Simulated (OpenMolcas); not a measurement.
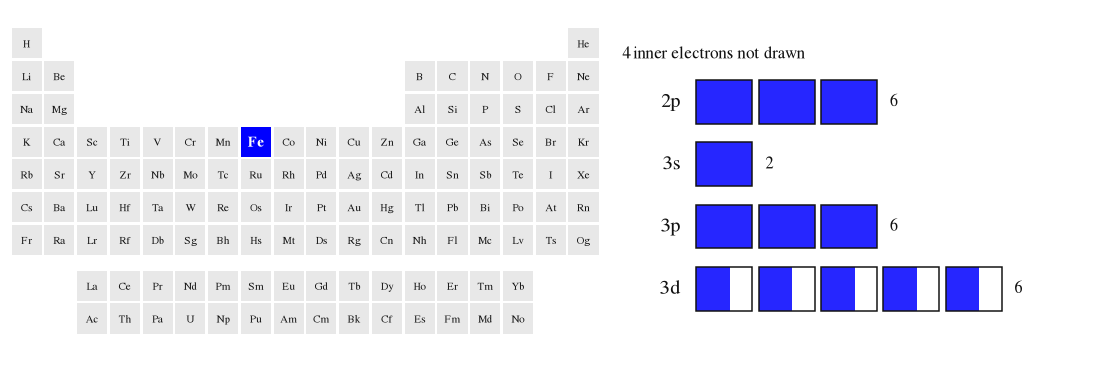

Left, the place of iron in the periodic table; right, the outer shells of the leading configuration of the lowest level: a box for each of the 2l + 1 orbitals, shaded by the share of the shell that is filled, with the electron count at the right.

**Multiconfigurational calculation for Fe²⁺ (part 1 of 2)**

System: Fe²⁺, among 6 point charges of −2 e at 1.95 Å, trigonal prism (D3h), axial distortion 1.08, whose field is part of the energies.
Method: state-averaged CASSCF, active space 6 electrons in the shell 3d, basis ANO-RCC-VDZP, DKH2 scalar Hamiltonian, spin-orbit coupling by RASSI with atomic mean-field integrals (OpenMolcas).

### Key numbers

| quantity | value |
| --- | --- |
| outcome | converged |
| energy of the lowest spin-free term | −1277.04918 hartree |
| energy of the lowest spin-orbit level | −1277.04950 hartree |
| largest spread among components of a term | 0.0 cm⁻¹ |
| hardware | 1 thread of Arm Neoverse V1, 24 GiB of memory available, shared host |
| wall time | 25 s |
| peak memory | 0.35 GiB |

### Remarks

Without dynamic correlation the splittings between terms come out too large, often by 20 to 50 %. Limits: point charges lack covalency, field too small at true ligand charges; small active space favours high spin, ground spin may be wrong.

### The input
```
&GATEWAY
Coord
1

Fe 0.0 0.0 0.0
Basis=ANO-RCC-VDZP
Group=NoSym
NoMove
AngMom=0.0 0.0 0.0
AMFI
XField
6 Angstrom 0
1.557913 0.000000 1.172778 -2.000000
-0.778956 1.349192 1.172778 -2.000000
-0.778956 -1.349192 1.172778 -2.000000
1.557913 0.000000 -1.172778 -2.000000
-0.778956 1.349192 -1.172778 -2.000000
-0.778956 -1.349192 -1.172778 -2.000000
&SEWARD
&RASSCF
FileOrb=start.orb
Symmetry=1
Spin=5
nActEl=6 0 0
Inactive=9
Ras2=5
CIRoot=5 5 1
SDav=5
CIMx=300
Iter=120 100
PrWF=0.3
OrbListing=Nothing
MaxOrb=0
SupSym
1
10 10 11 12 13 14 23 24 25 26 27
>>> COPY $Project.JobIph JOB001
&RASSCF
FileOrb=start.orb
Symmetry=1
Spin=3
nActEl=6 0 0
Inactive=9
Ras2=5
CIRoot=45 45 1
SDav=45
CIMx=300
Iter=120 100
PrWF=0.3
OrbListing=Nothing
MaxOrb=0
SupSym
1
10 10 11 12 13 14 23 24 25 26 27
>>> COPY $Project.JobIph JOB002
&RASSCF
FileOrb=start.orb
Symmetry=1
Spin=1
nActEl=6 0 0
Inactive=9
Ras2=5
CIRoot=50 50 1
SDav=50
CIMx=300
Iter=120 100
PrWF=0.3
OrbListing=Nothing
MaxOrb=0
SupSym
1
10 10 11 12 13 14 23 24 25 26 27
>>> COPY $Project.JobIph JOB003
&RASSI
NrOfJobIphs=3 5 45 50
1 2 3 4 5
1 2 3 4 5 6 7 8 9 10 11 12 13 14 15 16 17 18 19 20 21 22 23 24 25 26 27
28 29 30 31 32 33 34 35 36 37 38 39 40 41 42 43 44 45
1 2 3 4 5 6 7 8 9 10 11 12 13 14 15 16 17 18 19 20 21 22 23 24 25 26 27
28 29 30 31 32 33 34 35 36 37 38 39 40 41 42 43 44 45 46 47 48 49 50
IphNames
JOB001
JOB002
JOB003
EJob
SpinOrbit
DIPRint=1.0
SOCoupling=1000.0
Subsets=2
Property=9
'ANGMOM' 1 'ANGMOM' 2 'ANGMOM' 3 'MLTPL  1' 1 'MLTPL  1' 2 'MLTPL  1' 3
'AMFI' 1 'AMFI' 2 'AMFI' 3
SOProperty=3
'ANGMOM' 1 'ANGMOM' 2 'ANGMOM' 3
```

The file start.orb holds starting orbitals from an earlier step. A driver script formed the levels outside the program, from RASSI's spin-orbit matrix and the active-space energies, averaged over the components of each term or state.

Run as:
```bash
OMP_NUM_THREADS=1 MOLCAS_MEM=1689 MOLCAS_PROJECT=a pymolcas a.inp > a.log  # once for each step of the input, in one work folder
```

### The program's output (extracts)
```
--- SEWARD ---
Basis set label: FE.ANO-RCC...5S4P2D1F.

      Electronic valence basis set:
      ------------------
      Associated Effective Charge  26.000000 au
      Associated Actual Charge     26.000000 au
      Nuclear Model: Point charge

      Shell  nPrim  nBasis  Cartesian Spherical Contaminant
         s      21       5        X
         p      15       4        X
         d      10       2                 X
         f       6       1                 X
                  Relativistic Douglas-Kroll-Hess integrals:
                    - DKH order of Hamiltonian: 2
                    - DKH order of Properties : 0
                  Atomic mean-field integrals
--- RASSCF ---
Wave function specifications:
      -----------------------------

      Number of closed shell electrons          18
      Number of electrons in active shells       6
      Max number of holes in RAS1 space          0
      Max nr of electrons in RAS3 space          0
      Number of inactive orbitals                9
      Number of active orbitals                  5
      Number of secondary orbitals              20
      Spin quantum number                      2.0
      State symmetry                             1
Orbital specifications:
      -----------------------

      Symmetry species                           1
                                                 a
      Frozen orbitals                            0
      Inactive orbitals                          9
      Active orbitals                            5
      RAS1 orbitals                              0
      RAS2 orbitals                              5
      RAS3 orbitals                              0
      Secondary orbitals                        20
      Deleted orbitals                           0
      Number of basis functions                 34
      Number of CSFs                             5
      Number of root(s) required                 5
      Iter CI   SX   CI       RASSCF       Energy    max ROT     max BLB   max BLB  Level Ln srch  Step   QN
          iter iter root      energy       change     param      element    value   shift minimum  type update
 Nr of preliminary CI iterations:   1
      Total energies have been shifted. Add                -1000.00 au
        1   1    6    0  -277.00191934    0.00E+00   9.67E-02   11  24 1  1.63E-01*  0.00   0.00    SX    NO
        2   1    6    0  -277.01569910   -1.38E-02*  7.79E-02    7  20 1  1.73E-01*  0.00   0.00    SX    NO
        3   1    6    0  -277.01701423   -1.32E-03*  6.73E-02    9  22 1 -1.49E-01*  0.00   0.00    SX    NO
        4   1    6    0  -277.02203748   -5.02E-03*  6.38E-02    7  20 1  1.39E-01*  0.00   0.00    SX    NO
        5   1    6    0  -277.02257951   -5.42E-04* -2.77E-02    7  20 1 -1.30E-01*  0.00   0.51    LS   YES
        6   1    5    0  -277.03889621   -1.63E-02* -4.36E-03    9  22 1 -1.23E-02*  0.00   1.14    QN   YES
        7   1    4    0  -277.03913550   -2.39E-04*  2.87E-04    7  20 1  1.29E-03*  0.00   0.94    QN   YES
        8   1    4    0  -277.03913673   -1.23E-06* -1.30E-05    7  20 1  6.46E-05   0.00   1.01    QN   YES
        9   1    3    0  -277.03913673   -3.32E-09  -2.90E-06    7  20 1  8.34E-06   0.00   1.18    QN   YES
      Convergence after  9 iterations
       10   1    3    0  -277.03913673   -8.50E-11  -2.90E-06   12  25 1 -1.81E-07   0.00   1.18    QN   YES
      Natural orbitals and occupation numbers for root  1
      sym 1:   1.000000   1.000000   2.000000   1.000000   1.000000
      Natural orbitals and occupation numbers for root  2
      sym 1:   2.000000   1.000000   1.000000   1.000000   1.000000
      Natural orbitals and occupation numbers for root  3
      sym 1:   1.000000   1.000000   1.000000   1.000000   2.000000
::    RASSCF root number  1 Total energy:  -1277.04918094
::    RASSCF root number  2 Total energy:  -1277.04628237
::    RASSCF root number  3 Total energy:  -1277.04628236
::    RASSCF root number  4 Total energy:  -1277.02696903
::    RASSCF root number  5 Total energy:  -1277.02696897
--- RASSCF ---
Wave function specifications:
      -----------------------------

      Number of closed shell electrons          18
      Number of electrons in active shells       6
      Max number of holes in RAS1 space          0
      Max nr of electrons in RAS3 space          0
      Number of inactive orbitals                9
      Number of active orbitals                  5
      Number of secondary orbitals              20
      Spin quantum number                      1.0
      State symmetry                             1
Orbital specifications:
      -----------------------

      Symmetry species                           1
                                                 a
      Frozen orbitals                            0
      Inactive orbitals                          9
      Active orbitals                            5
      RAS1 orbitals                              0
      RAS2 orbitals                              5
      RAS3 orbitals                              0
      Secondary orbitals                        20
      Deleted orbitals                           0
      Number of basis functions                 34
      Number of CSFs                            45
      Number of root(s) required                45
      Iter CI   SX   CI       RASSCF       Energy    max ROT     max BLB   max BLB  Level Ln srch  Step   QN
          iter iter root      energy       change     param      element    value   shift minimum  type update
 Nr of preliminary CI iterations:   1
      Total energies have been shifted. Add                -1000.00 au
        1   1    4    0  -276.88495188    0.00E+00   1.33E-02   11  24 1 -2.03E-02*  0.00   0.00    SX    NO
        2   1    5    0  -276.88528724   -3.35E-04*  1.02E-02    7  20 1 -2.64E-02*  0.00   0.00    SX    NO
        3   1    5    0  -276.88532241   -3.52E-05* -1.04E-02    7  20 1  2.18E-02*  0.00   0.00    SX    NO
        4   1    5    0  -276.88533367   -1.13E-05*  1.01E-02    7  20 1 -2.21E-02*  0.00   0.00    SX    NO
        5   1    5    0  -276.88535828   -2.46E-05*  4.88E-03    7  20 1  2.15E-02*  0.00   0.51    LS   YES
        6   1    4    0  -276.88580277   -4.44E-04* -1.05E-04    9  22 1  4.91E-04*  0.00   1.02    QN   YES
        7   1    3    0  -276.88580298   -2.15E-07*  1.25E-06    9  22 1  4.55E-06   0.00   1.01    QN   YES
        8   1    2    0  -276.88580298   -1.73E-11   1.15E-07    6  15 1  1.92E-07   0.00   1.02    QN   YES
      Convergence after  8 iterations
        9   1    2    0  -276.88580298    4.32E-12   1.15E-07   12  25 1  3.51E-08   0.00   1.02    QN   YES
      Natural orbitals and occupation numbers for root  1
      sym 1:   1.384589   0.652818   1.925178   0.652822   1.384593
      Natural orbitals and occupation numbers for root  2
      sym 1:   1.384593   0.652818   1.925178   0.652822   1.384588
      Natural orbitals and occupation numbers for root  3
      sym 1:   1.844428   0.699878   1.517942   0.523728   1.414025
::    RASSCF root number  1 Total energy:  -1276.95498386
::    RASSCF root number  2 Total energy:  -1276.95498386
::    RASSCF root number  3 Total energy:  -1276.94928198
::    RASSCF root number  4 Total energy:  -1276.94928198
::    RASSCF root number  5 Total energy:  -1276.94733532
::    RASSCF root number  6 Total energy:  -1276.94733532
::    RASSCF root number  7 Total energy:  -1276.94408020
::    RASSCF root number  8 Total energy:  -1276.94408020
::    RASSCF root number  9 Total energy:  -1276.94054282
::    RASSCF root number 10 Total energy:  -1276.93521570
::    RASSCF root number 11 Total energy:  -1276.92965288
::    RASSCF root number 12 Total energy:  -1276.92965287
::    RASSCF root number 13 Total energy:  -1276.92869623
::    RASSCF root number 14 Total energy:  -1276.92869623
::    RASSCF root number 15 Total energy:  -1276.92679760
::    RASSCF root number 16 Total energy:  -1276.92679758
::    RASSCF root number 17 Total energy:  -1276.92007294
::    RASSCF root number 18 Total energy:  -1276.91961424
::    RASSCF root number 19 Total energy:  -1276.91961424
::    RASSCF root number 20 Total energy:  -1276.91765916
::    RASSCF root number 21 Total energy:  -1276.91765916
::    RASSCF root number 22 Total energy:  -1276.91750515
::    RASSCF root number 23 Total energy:  -1276.91750515
::    RASSCF root number 24 Total energy:  -1276.91049151
::    RASSCF root number 25 Total energy:  -1276.91049149
::    RASSCF root number 26 Total energy:  -1276.90951028
::    RASSCF root number 27 Total energy:  -1276.90951027
::    RASSCF root number 28 Total energy:  -1276.90534382
::    RASSCF root number 29 Total energy:  -1276.90329871
::    RASSCF root number 30 Total energy:  -1276.90329871
--- RASSCF ---
Wave function specifications:
      -----------------------------

      Number of closed shell electrons          18
      Number of electrons in active shells       6
      Max number of holes in RAS1 space          0
      Max nr of electrons in RAS3 space          0
      Number of inactive orbitals                9
      Number of active orbitals                  5
      Number of secondary orbitals              20
      Spin quantum number                      0.0
      State symmetry                             1
Orbital specifications:
      -----------------------

      Symmetry species                           1
                                                 a
      Frozen orbitals                            0
      Inactive orbitals                          9
      Active orbitals                            5
      RAS1 orbitals                              0
      RAS2 orbitals                              5
      RAS3 orbitals                              0
      Secondary orbitals                        20
      Deleted orbitals                           0
      Number of basis functions                 34
      Number of CSFs                            50
      Number of root(s) required                50
      Iter CI   SX   CI       RASSCF       Energy    max ROT     max BLB   max BLB  Level Ln srch  Step   QN
          iter iter root      energy       change     param      element    value   shift minimum  type update
 Nr of preliminary CI iterations:   1
      Total energies have been shifted. Add                -1000.00 au
        1   1    3    0  -276.80955937    0.00E+00  -6.48E-03   11  24 1 -1.00E-02*  0.00   0.00    SX    NO
        2   1    5    0  -276.80964158   -8.22E-05*  4.87E-03    8  21 1 -1.31E-02*  0.00   0.00    SX    NO
        3   1    5    0  -276.80964818   -6.59E-06*  4.98E-03    8  21 1  1.09E-02*  0.00   0.00    SX    NO
        4   1    5    0  -276.80965085   -2.67E-06*  4.88E-03    7  20 1 -1.11E-02*  0.00   0.00    SX    NO
        5   1    5    0  -276.80965510   -4.25E-06*  2.39E-03    7  20 1  1.09E-02*  0.00   0.50    LS   YES
        6   1    4    0  -276.80976922   -1.14E-04*  2.81E-05    9  22 1  1.13E-04*  0.00   1.01    QN   YES
        7   1    3    0  -276.80976923   -1.45E-08* -5.53E-07    8  18 1  1.67E-06   0.00   1.01    QN   YES
        8   1    2    0  -276.80976923   -2.96E-12   7.43E-08    8  21 1 -3.74E-07   0.00   2.50    QN   YES
      Convergence after  8 iterations
        9   1    2    0  -276.80976923    0.00E+00   7.43E-08   11  24 1 -1.05E-08   0.00   2.50    QN   YES
      Natural orbitals and occupation numbers for root  1
      sym 1:   1.849739   0.523715   1.551415   0.523716   1.551415
      Natural orbitals and occupation numbers for root  2
      sym 1:   1.158923   0.866757   1.925850   0.585922   1.462548
      Natural orbitals and occupation numbers for root  3
      sym 1:   1.925850   0.585904   1.462567   0.866774   1.158905
::    RASSCF root number  1 Total energy:  -1276.90809189
::    RASSCF root number  2 Total energy:  -1276.90345376
::    RASSCF root number  3 Total energy:  -1276.90345375
::    RASSCF root number  4 Total energy:  -1276.90245513
::    RASSCF root number  5 Total energy:  -1276.90245513
::    RASSCF root number  6 Total energy:  -1276.89740373
::    RASSCF root number  7 Total energy:  -1276.89740373
::    RASSCF root number  8 Total energy:  -1276.89416661
::    RASSCF root number  9 Total energy:  -1276.89416661
::    RASSCF root number 10 Total energy:  -1276.89197121
::    RASSCF root number 11 Total energy:  -1276.89197121
::    RASSCF root number 12 Total energy:  -1276.88781780
::    RASSCF root number 13 Total energy:  -1276.88781779
::    RASSCF root number 14 Total energy:  -1276.87933663
::    RASSCF root number 15 Total energy:  -1276.87933663
::    RASSCF root number 16 Total energy:  -1276.87741595
::    RASSCF root number 17 Total energy:  -1276.87741595
::    RASSCF root number 18 Total energy:  -1276.87665446
::    RASSCF root number 19 Total energy:  -1276.87423546
::    RASSCF root number 20 Total energy:  -1276.87423545
::    RASSCF root number 21 Total energy:  -1276.86065389
::    RASSCF root number 22 Total energy:  -1276.86065389
::    RASSCF root number 23 Total energy:  -1276.85710405
::    RASSCF root number 24 Total energy:  -1276.84517252
::    RASSCF root number 25 Total energy:  -1276.84363153
::    RASSCF root number 26 Total energy:  -1276.84363152
::    RASSCF root number 27 Total energy:  -1276.83448570
::    RASSCF root number 28 Total energy:  -1276.83448570
::    RASSCF root number 29 Total energy:  -1276.81728488
::    RASSCF root number 30 Total energy:  -1276.81530083
```

(Continued in part 2.)
